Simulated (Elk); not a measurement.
# K: spectra and momentum densities in Elk

Aim: an all-electron ground state, then a pass on a fine mesh and the responses that follow from it, each started from the saved state. Runs: reference run (Elk).

The COD entry's cell or inner coordinates are ideal or old and differ from later refinements, so a difference from it is no clean test against experiment.

Method: DFT LDA, all-electron APW+lo, scalar-relativistic unless said, in Elk 11.2.3 (patched build).

## (1) The system as given

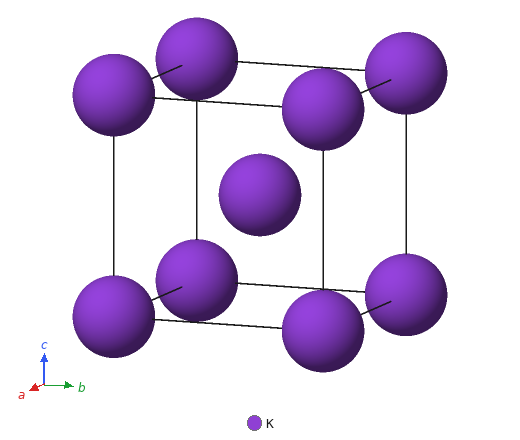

The starting structure, seen slightly off an axis (potassium purple). Atoms on the faces are drawn again on the opposite ones. The cell drawn here is the conventional one.

As a file:

```
K
1.0
    -2.61250    2.61250    2.61250
     2.61250   -2.61250    2.61250
     2.61250    2.61250   -2.61250
K
1
Direct
  0.00000 0.00000 0.00000
```

Cartesian axes are those of the input's lattice vectors. The structure goes back to a database entry.

## (2) Reference run, ground state, Elk

Contents of elk.in:

```
tasks
  0

xctype
  3

rgkmax
  7.5

gmaxvr
  14.0

lmaxapw
  9

lmaxo
  7

lmaxi
  2

nrmtscf
  1.5

lradstp
  4

nempty
  5

epspot
  1e-06

epsengy
  0.0001

maxscl
  150

swidth
  0.001

sppath
  './'

avec
  -4.93690950058 4.93690950058 4.93690950058
  4.93690950058 -4.93690950058 4.93690950058
  4.93690950058 4.93690950058 -4.93690950058

atoms
  1
  'K.in'
  1
  0.000000000000 0.000000000000 0.000000000000   0.000 0.000 0.000

ngridk
  8 8 8
```

The species files are Elk's own, with muffin-tin radii of K 2.4 bohr and local orbitals added for K d.

Run with:

```console
$ OMP_NUM_THREADS=1 elk
```

Standard output:

```text
┌─────────────────────────────────┐
│ Elk code version 11.2.3 started │
└─────────────────────────────────┘

┌──────────────────┐
│ Current task : 0 │
└──────────────────┘

┌──────────────────┐
│ Elk code stopped │
└──────────────────┘
```

INFO.OUT:

```text
┌─────────────────────────┐
│ Elk code version 11.2.3 │
└─────────────────────────┘

All units are atomic (Hartree, Bohr, etc.)

┌─────────────────────────────────────────────────┐
│ Ground-state run starting from atomic densities │
└─────────────────────────────────────────────────┘

Lattice vectors :
  -4.936909501       4.936909501       4.936909501
   4.936909501      -4.936909501       4.936909501
   4.936909501       4.936909501      -4.936909501

Reciprocal lattice vectors :
  0.1042162124E-16  0.6363480338      0.6363480338
  0.6363480338      0.1042162124E-16  0.6363480338
  0.6363480338      0.6363480338      0.1042162124E-16

Unit cell volume      :    481.3106703
Brillouin zone volume :   0.5153640439

Muffin-tin inner radius fraction :   0.1000000000E-01

Nuclei treated as point charges

Species : 1 (K)
 parameters loaded from : K.in
 name : potassium
 nuclear charge    :   -19.00000000
 electronic charge :    19.00000000
 atomic mass :    71271.84090
 muffin-tin radius :    2.400000000
 number of radial points in muffin-tin :    749
 inner part over the whole radius :   0.9379114521E-02
 number on inner part of muffin-tin    :    529
 approximate nuclear radius :   0.6514746337E-04
 number of mesh points to nuclear radius :    254
 atomic positions (lattice), magnetic fields (Cartesian) :
  1 :   0.00000000  0.00000000  0.00000000    0.00000000  0.00000000  0.00000000

Total number of atoms per unit cell :    1
Total muffin-tin volume :    57.90583579
 ratio of muffin-tin to unit cell volume :   0.1203086475

Spin treatment :
 spin-unpolarised

Number of Bravais lattice symmetries :   48
Number of crystal symmetries         :   48
Crystal has inversion symmetry
Real symmetric eigensolver will be used

k-point grid :      8     8     8
k-point offset :    0.000000000       0.000000000       0.000000000
k-point set is reduced with full crystal symmetry group
Total number of k-points :       29

Muffin-tin radius times maximum |G+k| :    7.500000000
 using average radius
Maximum |G+k| for APW functions       :    3.125000000
Maximum (1/2)|G+k|²                   :    4.882812500
Maximum |G| for potential and density :    14.00000000
Constant for pseudocharge density :    8
 order of it for each species :   15
 order of it for pair densities of each species (exact exchange by exxq0 0: 16) :   11
Radial integration step length :    4

G-vector grid sizes :     40    40    40
Number of G-vectors :    22231

Maximum angular momentum used for
 APW functions            :    9
 outer part of muffin-tin :    7
 inner part of muffin-tin :    2

Total nuclear charge    :   -19.00000000
Total core charge       :    10.00000000
Total valence charge    :    9.000000000
Total excess charge     :    0.000000000
Total electronic charge :    19.00000000

Effective Wigner radius, rₛ :    1.821913525

Number of empty states         :      5
Total number of valence states :     10
Total number of core states    :     10

Third-order local-orbitals added for an l without core states : T
Total number of local-orbitals :     18

Exchange-correlation functional :      3     0     0
 Perdew-Wang/Ceperley-Alder, Phys. Rev. B 45, 13244 (1992)
 gradient requirement :    0
 local density approximation (LDA)

Smearing type :    3
 Fermi-Dirac
Smearing width :   0.1000000000E-02
Effective electronic temperature (K) :    315.7750248

Mixing type :    3
 Broyden mixing, J. Phys. A: Math. Gen. 17, L317 (1984)

Kohn-Sham potential initialised from atomic data

┌──────────────────────────────┐
│ Self-consistent loop started │
└──────────────────────────────┘

┌─────────────────┐
│ Loop number : 1 │
└─────────────────┘

Energies :
 Fermi                       :     0.14472729307892E-03
 sum of occupied eigenvalues :     -350.13977434611
 electron kinetic            :      604.14435320905
 core electron kinetic       :      568.95366307042
 Coulomb                     :     -1172.9555665863
 Coulomb potential           :     -911.94460717469
 nuclear-nuclear             :     -66.527615869358
 electron-nuclear            :     -1301.7285020700
 Hartree                     :      195.30055135309
 Madelung                    :     -716.98326299893
 xc potential                :     -42.339520380471
 exchange                    :     -30.324202790186
 correlation                 :     -1.5041292518337
 electron entropic           :    -0.11147090021140E-03
 total energy                :     -600.63965689014

Density of states at Fermi energy :    30.62752063
 (states/Hartree/unit cell)

Estimated indirect band gap :   0.5260839480E-02
 from k-point 9 to k-point 8
Estimated direct band gap   :   0.7092350009E-01
 at k-point 9

Charges :
 core                        :    10.00000000
 valence                     :    9.000000000
 interstitial                :    1.449903269
 muffin-tins (core leakage)
  species : 1 (K)
   atom 1                    :    17.55009673     ( -0.6260626648E-06)
 total in muffin-tins        :    17.55009673
 total calculated charge     :    18.99999062
 total charge                :    19.00000000
 error                       :   0.9375472914E-05

[... loops left out ...]

┌──────────────────┐
│ Loop number : 13 │
└──────────────────┘

Energies :
 Fermi                       :     0.27883215653680E-01
 sum of occupied eigenvalues :     -349.74859830822
 electron kinetic            :      604.28390268583
 core electron kinetic       :      568.97199472848
 Coulomb                     :     -1173.0495115913
 Coulomb potential           :     -911.92649633414
 nuclear-nuclear             :     -66.527615869358
 electron-nuclear            :     -1301.9358013837
 Hartree                     :      195.41390566174
 Madelung                    :     -717.08626342422
 xc potential                :     -42.106004659908
 exchange                    :     -30.332538143402
 correlation                 :     -1.5044598362504
 electron entropic           :    -0.11172165711929E-03
 total energy                :     -600.60271860678

Density of states at Fermi energy :    30.70133857
 (states/Hartree/unit cell)

Estimated indirect band gap :   0.5253549582E-02
 from k-point 9 to k-point 8
Estimated direct band gap   :   0.7058662114E-01
 at k-point 9

Charges :
 core                        :    10.00000000
 valence                     :    9.000000000
 interstitial                :    1.443748826
 muffin-tins (core leakage)
  species : 1 (K)
   atom 1                    :    17.55625117     ( -0.6269929571E-06)
 total in muffin-tins        :    17.55625117
 total calculated charge     :    18.99999146
 total charge                :    19.00000000
 error                       :   0.8535759264E-05

┌──────────────────────────────┐
│ Self-consistent loop stopped │
└──────────────────────────────┘

Wrote STATE.OUT
```

Run time: 7 s. Hardware: 1 thread of Arm Neoverse V2, shared host; peak memory 0.07 GiB.

No gap on this mesh.

## (3) Reference run, fine mesh, Elk

elk.in, as its differences from that of step 2:

```diff
@@ -1,3 +1,4 @@
 tasks
-  0
+  1
+  120
 
@@ -28,3 +29,3 @@
 nempty
-  5
+  54
 
@@ -37,3 +38,3 @@
 maxscl
-  150
+  1
 
@@ -41,2 +42,8 @@
   0.001
+
+lorbcnd
+  .true.
+
+nxlo
+  3
 
@@ -57,2 +64,2 @@
 ngridk
-  8 8 8
+  12 12 12
```

Run with:

```console
$ OMP_NUM_THREADS=1 elk
```

The terminal shows:

```text
┌─────────────────────────────────┐
│ Elk code version 11.2.3 started │
└─────────────────────────────────┘

┌──────────────────┐
│ Current task : 1 │
└──────────────────┘

┌────────────────────┐
│ Current task : 120 │
└────────────────────┘

Info(writepmat):
 momentum matrix elements written to file PMAT.OUT

┌──────────────────┐
│ Elk code stopped │
└──────────────────┘
```

INFO.OUT:

```text
┌─────────────────────────┐
│ Elk code version 11.2.3 │
└─────────────────────────┘

All units are atomic (Hartree, Bohr, etc.)

┌──────────────────────────────────────────┐
│ Ground-state run resuming from STATE.OUT │
└──────────────────────────────────────────┘

Lattice vectors :
  -4.936909501       4.936909501       4.936909501
   4.936909501      -4.936909501       4.936909501
   4.936909501       4.936909501      -4.936909501

Reciprocal lattice vectors :
  0.1042162124E-16  0.6363480338      0.6363480338
  0.6363480338      0.1042162124E-16  0.6363480338
  0.6363480338      0.6363480338      0.1042162124E-16

Unit cell volume      :    481.3106703
Brillouin zone volume :   0.5153640439

Muffin-tin inner radius fraction :   0.1000000000E-01

Nuclei treated as point charges

Species : 1 (K)
 parameters loaded from : K.in
 name : potassium
 nuclear charge    :   -19.00000000
 electronic charge :    19.00000000
 atomic mass :    71271.84090
 muffin-tin radius :    2.400000000
 number of radial points in muffin-tin :    749
 inner part over the whole radius :   0.9379114521E-02
 number on inner part of muffin-tin    :    529
 approximate nuclear radius :   0.6514746337E-04
 number of mesh points to nuclear radius :    254
 atomic positions (lattice), magnetic fields (Cartesian) :
  1 :   0.00000000  0.00000000  0.00000000    0.00000000  0.00000000  0.00000000

Total number of atoms per unit cell :    1
Total muffin-tin volume :    57.90583579
 ratio of muffin-tin to unit cell volume :   0.1203086475

Spin treatment :
 spin-unpolarised

Number of Bravais lattice symmetries :   48
Number of crystal symmetries         :   48
Crystal has inversion symmetry
Real symmetric eigensolver will be used

k-point grid :     12    12    12
k-point offset :    0.000000000       0.000000000       0.000000000
k-point set is reduced with full crystal symmetry group
Total number of k-points :       72

Muffin-tin radius times maximum |G+k| :    7.500000000
 using average radius
Maximum |G+k| for APW functions       :    3.125000000
Maximum (1/2)|G+k|²                   :    4.882812500
Maximum |G| for potential and density :    14.00000000
Constant for pseudocharge density :    8
 order of it for each species :   15
 order of it for pair densities of each species (exact exchange by exxq0 0: 16) :   11
Radial integration step length :    4

G-vector grid sizes :     40    40    40
Number of G-vectors :    22231

Maximum angular momentum used for
 APW functions            :    9
 outer part of muffin-tin :    7
 inner part of muffin-tin :    2

Total nuclear charge    :   -19.00000000
Total core charge       :    10.00000000
Total valence charge    :    9.000000000
Total excess charge     :    0.000000000
Total electronic charge :    19.00000000

Effective Wigner radius, rₛ :    1.821913525

Number of empty states         :     54
Total number of valence states :     59
Total number of core states    :     10

Conduction state local-orbitals added automatically
Third-order local-orbitals added for an l without core states : F
Total number of local-orbitals :    104

Exchange-correlation functional :      3     0     0
 Perdew-Wang/Ceperley-Alder, Phys. Rev. B 45, 13244 (1992)
 gradient requirement :    0
 local density approximation (LDA)

Smearing type :    3
 Fermi-Dirac
Smearing width :   0.1000000000E-02
Effective electronic temperature (K) :    315.7750248

Mixing type :    3
 Broyden mixing, J. Phys. A: Math. Gen. 17, L317 (1984)

Potential read in from STATE.OUT

┌──────────────────────────────┐
│ Self-consistent loop started │
└──────────────────────────────┘

┌─────────────────┐
│ Loop number : 1 │
└─────────────────┘

Reached self-consistent loops maximum

Energies :
 Fermi                       :     0.25253664732181E-01
 sum of occupied eigenvalues :     -349.74880167853
 electron kinetic            :      604.26804211262
 core electron kinetic       :      568.97207039943
 Coulomb                     :     -1173.0345236016
 Coulomb potential           :     -911.92137070282
 nuclear-nuclear             :     -66.527615869358
 electron-nuclear            :     -1301.9106755799
 Hartree                     :      195.40376784774
 Madelung                    :     -717.07383825015
 xc potential                :     -42.095473088334
 exchange                    :     -30.331819869898
 correlation                 :     -1.5044463237852
 electron entropic           :    -0.98828098582347E-04
 total energy                :     -600.60284651072

Density of states at Fermi energy :    32.03146697
 (states/Hartree/unit cell)

Estimated indirect band gap :   0.2363314715E-02
 from k-point 17 to k-point 15
Estimated direct band gap   :   0.5583681887E-01
 at k-point 23

Charges :
 core                        :    10.00000000
 valence                     :    9.000000000
 interstitial                :    1.443783343
 muffin-tins (core leakage)
  species : 1 (K)
   atom 1                    :    17.55621666     ( -0.6269923940E-06)
 total in muffin-tins        :    17.55621666
 total calculated charge     :    18.99999175
 total charge                :    19.00000000
 error                       :   0.8249017831E-05

┌──────────────────────────────┐
│ Self-consistent loop stopped │
└──────────────────────────────┘
```

It took 8.1 s on 1 thread of Arm Neoverse V2, shared host; peak memory 0.11 GiB.

No gap on this mesh.

## (4) Reference run, optics, Elk

elk.in, as its differences from that of step 3:

```diff
@@ -1,4 +1,3 @@
 tasks
-  1
-  120
+  121
 
@@ -38,6 +37,6 @@
 maxscl
-  1
+  150
 
 swidth
-  0.001
+  0.005
 
@@ -48,2 +47,5 @@
   3
+
+intraband
+  .true.
 
@@ -65 +67,10 @@
   12 12 12
+
+wplot
+  150 100 0
+  0.007350 1.109830
+
+optcomp
+  1 1
+  2 2
+  3 3
```

Run with:

```console
$ OMP_NUM_THREADS=1 elk
```

Standard output:

```text
┌─────────────────────────────────┐
│ Elk code version 11.2.3 started │
└─────────────────────────────────┘

┌────────────────────┐
│ Current task : 121 │
└────────────────────┘

Info(dielectric):
 dielectric tensor written to EPSILON_ij.OUT
 optical conductivity written to SIGMA_ij.OUT
 plasma frequency written to PLASMA_ij.OUT
 for components
  i = 1, j = 1
  i = 2, j = 2
  i = 3, j = 3

┌──────────────────┐
│ Elk code stopped │
└──────────────────┘
```

Run time: 19 s. Hardware: 1 thread of Arm Neoverse V2, shared host; peak memory 0.05 GiB.

Dielectric function (independent particles; smoothed further over energy, so single values depart from the program's file; independent particles, no excitons); n, R and the loss function are for light polarised along x:

```
E (eV)  Re εxx  Im εxx     n      R   loss
   1.0  -15.81    2.41  0.30  0.931  0.009
   2.2   -2.30    0.41  0.13  0.851  0.075
   3.4   -0.24    0.16  0.15  0.615  1.946
   4.6    0.50    0.15  0.71  0.032  0.543
   5.8    0.77    0.18  0.88  0.007  0.282
   7.0    0.84    0.17  0.92  0.004  0.229
   8.2    0.92    0.07  0.96  0.001  0.087
   9.4    1.03    0.03  1.01  0.000  0.025
  10.6    1.12    0.01  1.06  0.001  0.011
  11.8    1.20    0.01  1.09  0.002  0.009
  13.0    1.27    0.01  1.13  0.004  0.007
  14.2    1.38    0.02  1.17  0.006  0.008
  15.4    1.56    0.09  1.25  0.013  0.038
  16.6    1.64    0.27  1.29  0.018  0.099
  17.8    1.67    0.50  1.31  0.025  0.165
  19.0    1.52    0.71  1.26  0.029  0.253
  20.2    1.64    1.19  1.35  0.055  0.289
  21.4    0.63    1.23  1.00  0.086  0.646
  22.6    0.11    0.99  0.74  0.146  0.997
  23.8    0.29    0.23  0.57  0.088  1.679
  25.0    0.67    0.27  0.83  0.016  0.515
  26.2    0.60    0.25  0.79  0.021  0.579
  27.4    0.62    0.13  0.79  0.016  0.327
  28.6    0.69    0.10  0.83  0.009  0.203
  29.8    0.71    0.06  0.84  0.008  0.126
```

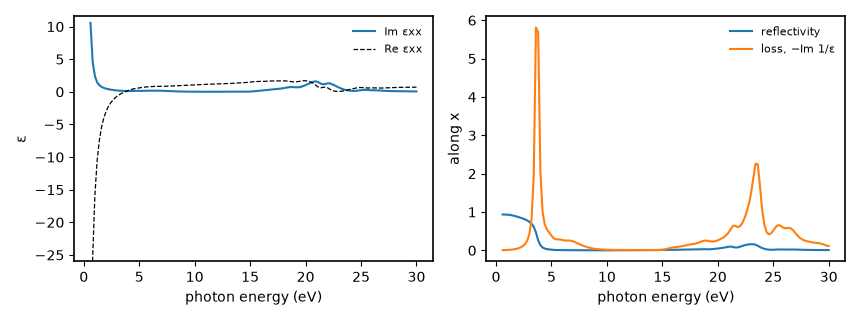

Dielectric function, reflectivity and loss function (independent particles).

## (5) Reference run, nesting, Elk

elk.in, as its differences from that of step 4:

```diff
@@ -1,3 +1,4 @@
 tasks
-  121
+  105
+  10
 
@@ -48,5 +49,2 @@
 
-intraband
-  .true.
-
 sppath
@@ -69,8 +67,3 @@
 wplot
-  150 100 0
-  0.007350 1.109830
-
-optcomp
-  1 1
-  2 2
-  3 3
+  120 100 1
+  -0.3 0.3
```

Run with:

```console
$ OMP_NUM_THREADS=1 elk
```

Standard output:

```text
┌─────────────────────────────────┐
│ Elk code version 11.2.3 started │
└─────────────────────────────────┘

┌────────────────────┐
│ Current task : 105 │
└────────────────────┘

Info(nesting):
 Nesting function N(q) written to NEST3D.OUT for plotting

 Total integrated nesting per unit volume written to NESTING.OUT

┌───────────────────┐
│ Current task : 10 │
└───────────────────┘

Info(writedos):
 Total density of states written to TDOS.OUT

 Partial density of states written to PDOS_Sss_Aaaaa.OUT
 for all species and atoms

 Spin-quantisation axis :    0.000000000       0.000000000       1.000000000

 Eigenvalues of a random matrix symmetrised with the site
 symmetries in the Yₗₘ basis written to ELMIREP.OUT for all
 species and atoms. Degenerate eigenvalues correspond to
 irreducible representations of each site symmetry group

 Interstitial density of states written to IDOS.OUT

 Fermi energy is at zero in plots

 DOS units are states/Hartree/unit cell

┌──────────────────┐
│ Elk code stopped │
└──────────────────┘
```

It took 9 s on 1 thread of Arm Neoverse V2, shared host; peak memory 0.1 GiB.

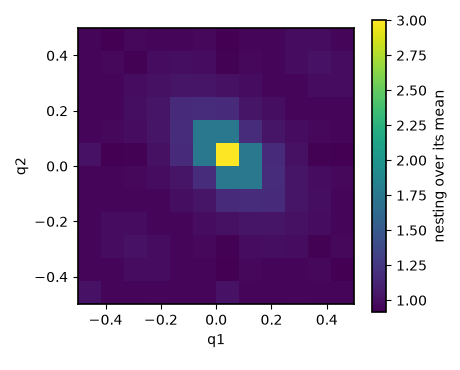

Nesting function in the plane q3 = 0, over its mean, cut off at 3.

[end of part 1 of 2]
